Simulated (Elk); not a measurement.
# EuAl2Ge2: moments or none, part 2 of 2

Wanted: the moments of EuAl2Ge2 and the energy gained by spin polarisation.

Elk 11.2.3 (patched build); PBE; all-electron APW+lo, Dirac cores, scalar-relativistic bands.

So far. Step 2 (Start 1: ferro +): After 24 cycles the largest moment stands at 6.79 μB.

## Step 3: Order 2, typed as no spin polarisation

This run holds no moments, which gives a state to set the others against.

elk.in reads:

```
tasks
  0

xctype
  20

epsengy
  1e-05

maxscl
  100

rgkmax
  7.0

nempty
  12

swidth
  0.003

lmaxi
  3

sppath
  './'

avec
  7.96330588917 0.00000000000 0.00000000000
  -3.98165294459 6.89642519804 0.00000000000
  0.00000000000 0.00000000000 13.83279523226

atoms
  3
  'Eu.in'
  1
  0.0000000000 0.0000000000 0.0000000000   0.000000 0.000000 0.000000
  'Al.in'
  2
  0.3333333333 0.6666666667 0.6383000000   0.000000 0.000000 0.000000
  0.6666666667 0.3333333333 0.3617000000   0.000000 0.000000 0.000000
  'Ge.in'
  2
  0.3333333333 0.6666666667 0.2684000000   0.000000 0.000000 0.000000
  0.6666666667 0.3333333333 0.7316000000   0.000000 0.000000 0.000000

ngridk
  8 8 4
```

Started as:

```console
OMP_NUM_THREADS=2 elk
```

Numbers of over 12 decimals in the logs are rounded to 6 here.

Output:

```text
Warning(gndstate): core states of species 2 leak from the muffin-tin :   0.4653696994E-03
Warning(gndstate): core states of species 3 leak from the muffin-tin :   0.3404032251E-03

--- INFO.OUT ---
┌─────────────────────────┐
│ Elk code version 11.2.3 │
└─────────────────────────┘

All units are atomic (Hartree, Bohr, etc.)

┌─────────────────────────────────────────────────┐
│ Ground-state run starting from atomic densities │
└─────────────────────────────────────────────────┘

Lattice vectors :
   7.963305889       0.000000000       0.000000000
  -3.981652945       6.896425198       0.000000000
   0.000000000       0.000000000       13.83279523

Species : 1 (Eu)
 parameters loaded from : Eu.in
 name : europium
 nuclear charge    :   -63.00000000
 electronic charge :    63.00000000
 atomic mass :    277013.4259
 muffin-tin radius :    2.800000000
 number of radial points in muffin-tin :   1393
 inner part over the whole radius :   0.9899008687E-02
 number on inner part of muffin-tin    :    997
 approximate nuclear radius :   0.9548609764E-04
 number of mesh points to nuclear radius :    510
 atomic positions (lattice), magnetic fields (Cartesian) :
  1 :   0.00000000  0.00000000  0.00000000    0.00000000  0.00000000  0.00000000

Species : 2 (Al)
 parameters loaded from : Al.in
 name : aluminium
 nuclear charge    :   -13.00000000
 electronic charge :    13.00000000
 atomic mass :    49184.33496
 muffin-tin radius :    2.200000000
 number of radial points in muffin-tin :    793
 inner part over the whole radius :   0.9821194981E-02
 number on inner part of muffin-tin    :    552
 approximate nuclear radius :   0.5839653600E-04
 number of mesh points to nuclear radius :    244
 atomic positions (lattice), magnetic fields (Cartesian) :
  1 :   0.33333333 -0.33333333 -0.36170000    0.00000000  0.00000000  0.00000000
  2 :  -0.33333333  0.33333333  0.36170000    0.00000000  0.00000000  0.00000000

Species : 3 (Ge)
 parameters loaded from : Ge.in
 name : germanium
 nuclear charge    :   -32.00000000
 electronic charge :    32.00000000
 atomic mass :    132414.6196
 muffin-tin radius :    2.400000000
 number of radial points in muffin-tin :    993
 inner part over the whole radius :   0.9906635991E-02
 number on inner part of muffin-tin    :    702
 approximate nuclear radius :   0.7637961215E-04
 number of mesh points to nuclear radius :    340
 atomic positions (lattice), magnetic fields (Cartesian) :
  1 :   0.33333333 -0.33333333  0.26840000    0.00000000  0.00000000  0.00000000
  2 :  -0.33333333  0.33333333 -0.26840000    0.00000000  0.00000000  0.00000000

Total number of atoms per unit cell :    5
Total muffin-tin volume :    296.9684704
 ratio of muffin-tin to unit cell volume :   0.3909155673

Spin treatment :
 spin-unpolarised

Number of Bravais lattice symmetries :   24
Number of crystal symmetries         :   12
Crystal has inversion symmetry
Real symmetric eigensolver will be used

k-point grid :      8     8     4
k-point offset :    0.000000000       0.000000000       0.000000000
k-point set is reduced with full crystal symmetry group
Total number of k-points :       35

Muffin-tin radius times maximum |G+k| :    7.000000000
 using average radius
Maximum |G+k| for APW functions       :    2.916666667
Maximum (1/2)|G+k|²                   :    4.253472222
Maximum |G| for potential and density :    12.00000000
Constant for pseudocharge density :    8
 order of it for each species :   15  15  15
 order of it for pair densities of each species (exact exchange by exxq0 0: 15) :   13   7  10
Radial integration step length :    1

G-vector grid sizes :     32    32    54
Number of G-vectors :    22205

Maximum angular momentum used for
 APW functions            :    8
 outer part of muffin-tin :    6
 inner part of muffin-tin :    3

Number of empty states         :     60
Total number of valence states :     92
Total number of core states    :     90

Third-order local-orbitals added for an l without core states : T
Total number of local-orbitals :     94

Exchange-correlation functional :     20     0     0
 Perdew-Burke-Ernzerhof, Phys. Rev. Lett. 77, 3865 (1996)
 gradient requirement :    1
 generalised gradient approximation (GGA)

Smearing type :    3
 Fermi-Dirac
Smearing width :   0.3000000000E-02
Effective electronic temperature (K) :    947.3250744

Mixing type :    3
 Broyden mixing, J. Phys. A: Math. Gen. 17, L317 (1984)

Kohn-Sham potential initialised from atomic data

┌──────────────────────────────┐
│ Self-consistent loop started │
└──────────────────────────────┘

┌─────────────────┐
│ Loop number : 1 │
└─────────────────┘

Energies :
 Fermi                       :     0.236749
 sum of occupied eigenvalues :     -9365.8129373276
 electron kinetic            :      16468.890716520
 core electron kinetic       :      15953.100199194
 Coulomb                     :     -31557.948765110
 Coulomb potential           :     -25554.697978696
 nuclear-nuclear             :     -1440.2013929112
 electron-nuclear            :     -34706.944475471
 Hartree                     :      4589.1971032721
 Madelung                    :     -18780.599775762
 xc potential                :     -280.00567515141
 exchange                    :     -424.63028911405
 correlation                 :     -7.656723
 electron entropic           :    -0.42908358990120E-02
 total energy                :     -15521.349351905

Density of states at Fermi energy :    147.9685322
 (states/Hartree/unit cell)

Estimated indirect band gap :   0.7112630720E-03
 from k-point 3 to k-point 2
Estimated direct band gap   :   0.3013492022E-02
 at k-point 12

Charges :
 core                        :    90.00000000
 valence                     :    63.00000000
 interstitial                :    11.50604415
 muffin-tins (core leakage)
  species : 1 (Eu)
   atom 1                    :    55.60814570     (  0.1928277708E-04)
  species : 2 (Al)
   atom 1                    :    11.63111509     (  0.4836859839E-03)
   atom 2                    :    11.63111509     (  0.4836859839E-03)
  species : 3 (Ge)
   atom 1                    :    31.31178999     (  0.3471415226E-03)
   atom 2                    :    31.31178999     (  0.3471415226E-03)
 total in muffin-tins        :    141.4939558
 total calculated charge     :    152.9977364
 total charge                :    153.0000000
 error                       :   0.2263638255E-02

[... earlier loops left out ...]

┌──────────────────┐
│ Loop number : 29 │
└──────────────────┘

Energies :
 Fermi                       :     0.232302
 sum of occupied eigenvalues :     -9359.6426512878
 electron kinetic            :      16573.710365522
 core electron kinetic       :      15951.331907670
 Coulomb                     :     -31669.795935498
 Coulomb potential           :     -25359.840390902
 nuclear-nuclear             :     -1440.2013929112
 electron-nuclear            :     -35126.024182335
 Hartree                     :      4896.4296397487
 Madelung                    :     -18989.875740047
 xc potential                :     -573.51262590764
 exchange                    :     -432.29692993621
 correlation                 :     -7.737596
 electron entropic           :    -0.26628196709294E-01
 total energy                :     -15536.146724064

Density of states at Fermi energy :    1034.029708
 (states/Hartree/unit cell)

Estimated indirect band gap :   0.2490451165E-05
 from k-point 24 to k-point 3
Estimated direct band gap   :   0.1583010093E-03
 at k-point 12

Charges :
 core                        :    90.00000000
 valence                     :    63.00000000
 interstitial                :    8.239841516
 muffin-tins (core leakage)
  species : 1 (Eu)
   atom 1                    :    61.01809397     (  0.1649092475E-04)
  species : 2 (Al)
   atom 1                    :    11.17556656     (  0.4653696994E-03)
   atom 2                    :    11.17556656     (  0.4653696994E-03)
  species : 3 (Ge)
   atom 1                    :    30.69546570     (  0.3404032251E-03)
   atom 2                    :    30.69546570     (  0.3404032251E-03)
 total in muffin-tins        :    144.7601585
 total calculated charge     :    152.9981325
 total charge                :    153.0000000
 error                       :   0.1867540434E-02

┌──────────────────────────────┐
│ Self-consistent loop stopped │
└──────────────────────────────┘

Warning : core states of species 2 leak from the muffin-tin :   0.4653696994E-03

Warning : core states of species 3 leak from the muffin-tin :   0.3404032251E-03

Wrote STATE.OUT
```

Wall time 83 s (2 threads of Arm Neoverse V2, shared host); peak memory 0.17 GiB.

This step gave:

* density of states at the Fermi level: 38.00 states/eV/cell
* final state: non-magnetic (no spin polarisation)

It lies 6770 meV a seeded atom over the first start.

## Step 4: The states side by side

These are free energies at a smearing of 0.0816 eV, so its entropy term is in the differences. They are divided by the number of seeded atoms, so that cells of unlike size compare.

Orders:

| start | final state | typed order kept | energy over the lowest (meV a seeded atom) | largest sphere moment (μB) | net moment (μB a primitive cell) | DOS at the Fermi level (states/eV a primitive cell) | mesh matched | CPU time (s) |
| --- | --- | --- | --- | --- | --- | --- | --- | --- |
| ferro + | ferromagnetic | yes | 0 | 6.789 | 6.907 | 1.835 | yes | 1246 |
| no spin polarisation | non-magnetic | - | 6770 | 0 | 0 | 38 | yes | 159.6 |

## Step 5: The lowest state with spin–orbit coupling

Orbital moments arise only with spin–orbit coupling, and measured moments hold them.

The run goes on from the saved lowest state, with the moments along the z axis of the cell.

Changes to elk.in since step 3:

```diff
@@ -1,3 +1,4 @@
 tasks
-  0
+  1
+  15
 
@@ -5,2 +6,5 @@
   20
+
+reducebf
+  0.6
 
@@ -24,2 +28,11 @@
 
+spinpol
+  .true.
+
+spinorb
+  .true.
+
+cmagz
+  .true.
+
 sppath
@@ -36,3 +49,3 @@
   1
-  0.0000000000 0.0000000000 0.0000000000   0.000000 0.000000 0.000000
+  0.0000000000 0.0000000000 0.0000000000   0.000000 0.000000 -0.000375
   'Al.in'
```

Started as:

```console
OMP_NUM_THREADS=2 elk
```

Output:

```text
Warning(gndstate): core states of species 2 leak from the muffin-tin :   0.4656218981E-03
Warning(gndstate): core states of species 3 leak from the muffin-tin :   0.3408377251E-03
Warning(chksvso): spin-orbit splittings by the second variation are low [figures from our tests cut]: local-orbitals by j (lorbdm 7 and 8, zora) mend levels alone

--- INFO.OUT ---
┌─────────────────────────┐
│ Elk code version 11.2.3 │
└─────────────────────────┘

All units are atomic (Hartree, Bohr, etc.)

┌──────────────────────────────────────────┐
│ Ground-state run resuming from STATE.OUT │
└──────────────────────────────────────────┘

Lattice vectors :
   7.963305889       0.000000000       0.000000000
  -3.981652945       6.896425198       0.000000000
   0.000000000       0.000000000       13.83279523

Species : 1 (Eu)
 parameters loaded from : Eu.in
 name : europium
 nuclear charge    :   -63.00000000
 electronic charge :    63.00000000
 atomic mass :    277013.4259
 muffin-tin radius :    2.800000000
 number of radial points in muffin-tin :   1393
 inner part over the whole radius :   0.9899008687E-02
 number on inner part of muffin-tin    :    997
 approximate nuclear radius :   0.9548609764E-04
 number of mesh points to nuclear radius :    510
 atomic positions (lattice), magnetic fields (Cartesian) :
  1 :   0.00000000  0.00000000  0.00000000    0.00000000  0.00000000  0.00000000

Species : 2 (Al)
 parameters loaded from : Al.in
 name : aluminium
 nuclear charge    :   -13.00000000
 electronic charge :    13.00000000
 atomic mass :    49184.33496
 muffin-tin radius :    2.200000000
 number of radial points in muffin-tin :    793
 inner part over the whole radius :   0.9821194981E-02
 number on inner part of muffin-tin    :    552
 approximate nuclear radius :   0.5839653600E-04
 number of mesh points to nuclear radius :    244
 atomic positions (lattice), magnetic fields (Cartesian) :
  1 :   0.33333333 -0.33333333 -0.36170000    0.00000000  0.00000000  0.00000000
  2 :  -0.33333333  0.33333333  0.36170000    0.00000000  0.00000000  0.00000000

Species : 3 (Ge)
 parameters loaded from : Ge.in
 name : germanium
 nuclear charge    :   -32.00000000
 electronic charge :    32.00000000
 atomic mass :    132414.6196
 muffin-tin radius :    2.400000000
 number of radial points in muffin-tin :    993
 inner part over the whole radius :   0.9906635991E-02
 number on inner part of muffin-tin    :    702
 approximate nuclear radius :   0.7637961215E-04
 number of mesh points to nuclear radius :    340
 atomic positions (lattice), magnetic fields (Cartesian) :
  1 :   0.33333333 -0.33333333  0.26840000    0.00000000  0.00000000  0.00000000
  2 :  -0.33333333  0.33333333 -0.26840000    0.00000000  0.00000000  0.00000000

Total number of atoms per unit cell :    5
Total muffin-tin volume :    296.9684704
 ratio of muffin-tin to unit cell volume :   0.3909155673

Spin treatment :
 spin-polarised
 spin-orbit coupling
 global magnetic field (Cartesian) :    0.000000000       0.000000000       0.000000000
 collinear magnetisation in z-direction

Number of Bravais lattice symmetries :   24
Number of crystal symmetries         :    6
Crystal has inversion symmetry
Real symmetric eigensolver will be used

k-point grid :      8     8     4
k-point offset :    0.000000000       0.000000000       0.000000000
k-point set is reduced with full crystal symmetry group
Total number of k-points :       46

Muffin-tin radius times maximum |G+k| :    7.000000000
 using average radius
Maximum |G+k| for APW functions       :    2.916666667
Maximum (1/2)|G+k|²                   :    4.253472222
Maximum |G| for potential and density :    12.00000000
Constant for pseudocharge density :    8
 order of it for each species :   15  15  15
 order of it for pair densities of each species (exact exchange by exxq0 0: 15) :   13   7  10
Radial integration step length :    1

G-vector grid sizes :     32    32    54
Number of G-vectors :    22205

Maximum angular momentum used for
 APW functions            :    8
 outer part of muffin-tin :    6
 inner part of muffin-tin :    3

Number of empty states         :     60
Total number of valence states :    184
Total number of core states    :     90

Third-order local-orbitals added for an l without core states : T
Total number of local-orbitals :     94

Exchange-correlation functional :     20     0     0
 Perdew-Burke-Ernzerhof, Phys. Rev. Lett. 77, 3865 (1996)
 gradient requirement :    1
 generalised gradient approximation (GGA)

Smearing type :    3
 Fermi-Dirac
Smearing width :   0.3000000000E-02
Effective electronic temperature (K) :    947.3250744

Mixing type :    3
 Broyden mixing, J. Phys. A: Math. Gen. 17, L317 (1984)

Potential read in from STATE.OUT

┌──────────────────────────────┐
│ Self-consistent loop started │
└──────────────────────────────┘

[... earlier loops left out ...]

┌──────────────────┐
│ Loop number : 14 │
└──────────────────┘

Energies :
 Fermi                       :     0.227521
 sum of occupied eigenvalues :     -9355.9052396977
 electron kinetic            :      16573.950809890
 core electron kinetic       :      15950.495117351
 Coulomb                     :     -31669.921570791
 Coulomb potential           :     -25355.807045669
 nuclear-nuclear             :     -1440.2013929112
 electron-nuclear            :     -35130.293874424
 Hartree                     :      4900.5736965440
 Madelung                    :     -18992.018047957
 xc potential                :     -573.46706962301
 xc effective B-field        :    -0.581935
 external B-field            :      0.000000
 exchange                    :     -432.72317190757
 correlation                 :     -7.711215
 electron entropic           :    -0.19418737186195E-02
 total energy                :     -15536.407089967
 (external B-field energy excluded from total)

Density of states at Fermi energy :    55.03592818
 (states/Hartree/unit cell)

Estimated indirect band gap :   0.2749614154E-03
 from k-point 13 to k-point 20
Estimated direct band gap   :   0.2704014054E-02
 at k-point 13

Charges :
 core                        :    90.00000000
 valence                     :    63.00000000
 interstitial                :    8.129099165
 muffin-tins (core leakage)
  species : 1 (Eu)
   atom 1                    :    61.10022256     (  0.1789786583E-04)
  species : 2 (Al)
   atom 1                    :    11.17809574     (  0.4656218981E-03)
   atom 2                    :    11.17809574     (  0.4656218981E-03)
  species : 3 (Ge)
   atom 1                    :    30.70724340     (  0.3408377251E-03)
   atom 2                    :    30.70724340     (  0.3408377251E-03)
 total in muffin-tins        :    144.8709008
 total calculated charge     :    152.9981360
 total charge                :    153.0000000
 error                       :   0.1864036042E-02

Moments :
 interstitial                :   0.1941465089
 muffin-tins
  species : 1 (Eu)
   atom 1                    :    6.740554839
  species : 2 (Al)
   atom 1                    :  -0.7395671430E-02
   atom 2                    :  -0.7395671430E-02
  species : 3 (Ge)
   atom 1                    :  -0.3330538014E-01
   atom 2                    :  -0.3330538014E-01
 total in muffin-tins        :    6.659152736
 total moment                :    6.853299245

┌──────────────────────────────┐
│ Self-consistent loop stopped │
└──────────────────────────────┘

Warning : core states of species 2 leak from the muffin-tin :   0.4656218981E-03

Warning : core states of species 3 leak from the muffin-tin :   0.3408377251E-03

Wrote STATE.OUT
```

The job ended after 11 min (2 threads; peak memory 0.37 GiB).

Spin moment in the muffin-tin sphere by atom:

```
atom  spin moment in the muffin-tin sphere (μB)
 Eu1                                       6.74
 Al2                                      -0.01
 Al3                                      -0.01
 Ge4                                      -0.03
 Ge5                                      -0.03
```

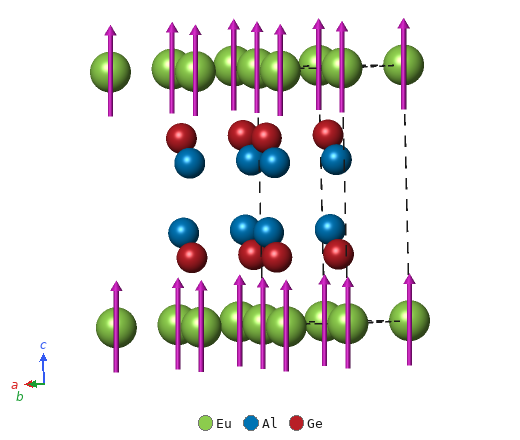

Spin moment in the muffin-tin sphere as arrows, the longest 6.74 μB. Up and down stand for the sign. Arrows give size and sign along the axis of quantisation, drawn up and down the page. 2×2×1 cells are drawn. Some periodic images of atoms are drawn too.

Read from the output:

```yaml
density_of_states_at_the_fermi_level: 2.023 states/eV/cell
moment_between_the_spheres: 0.1941 μB
magnetization: 6.853 μB
final_state: ferromagnetic
```

Orbital moment <L> in the sphere by atom:

```csv
atom,x (μB),y (μB),z (μB),size
Eu1,0.000,0.000,-0.287,0.287
Al2,0.000,0.000,0.000,0.000
Al3,0.000,0.000,0.000,0.000
Ge4,0.000,0.000,0.001,0.001
Ge5,0.000,0.000,0.001,0.001
```

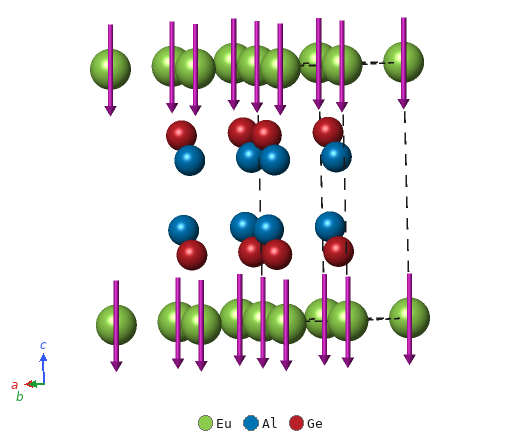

Orbital moment <L> in the sphere as arrows, the longest 0.287 μB. Arrows give size and sign along the axis of quantisation, drawn up and down the page. 2×2×1 cells are drawn. Some periodic images of atoms are drawn too.

## Step 6: Results

* lower run: with moments
* largest site moment: 6.79 μB
* energy gained by spin polarisation: 6770 meV a seeded atom
* with spin–orbit coupling: largest spin moment and its orbital moment: 6.74 and -0.287 μB

In words: The crystal holds moments, up to 6.79 μB, and gains 6770 meV a seeded atom by them. The shell is near half filling, so the orbital moment is small beside the spin. A half-filled f shell should have none: without a U, f states near the Fermi level give this artefact. No antiferromagnetic order was tried, so the session says nothing on how the moments order. A measured saturation moment is set beside the cell's net spin and orbital moment from the run with spin–orbit coupling, divided by the number of magnetic atoms. The f shell is half filled, so the spin-only picture is fair. Without a U the functional spreads the 4f electrons too much, so the state and its energies are unreliable.

Calculation against experiment:

| quantity | measured | PBE |
| --- | --- | --- |
| moment (Eu) (μB) | 7 | 6.57 (-6.2 %) |

Measured values from arxiv:2301.09613 (2023).

Verdict: The moment is off by -6.2 %. No cell relaxation is part of this session.

[Logs and program files are shortened in this print: banners, set-up blocks, solver, clock and traceback lines can be left out without a mark of their own.]

[Logs are printed without paths, hosts, clocks, repeated set-up lines and the standing remarks that a program may print on its own settings, such as how far it seeks lower states.]

[Hosts, paths, dates, database ids (printed as entryN), source tags and the programs' standing remarks are cut or masked in the printed files.]

[Where a cell is said to come from a database of computed structures, the database is the Materials Project.]
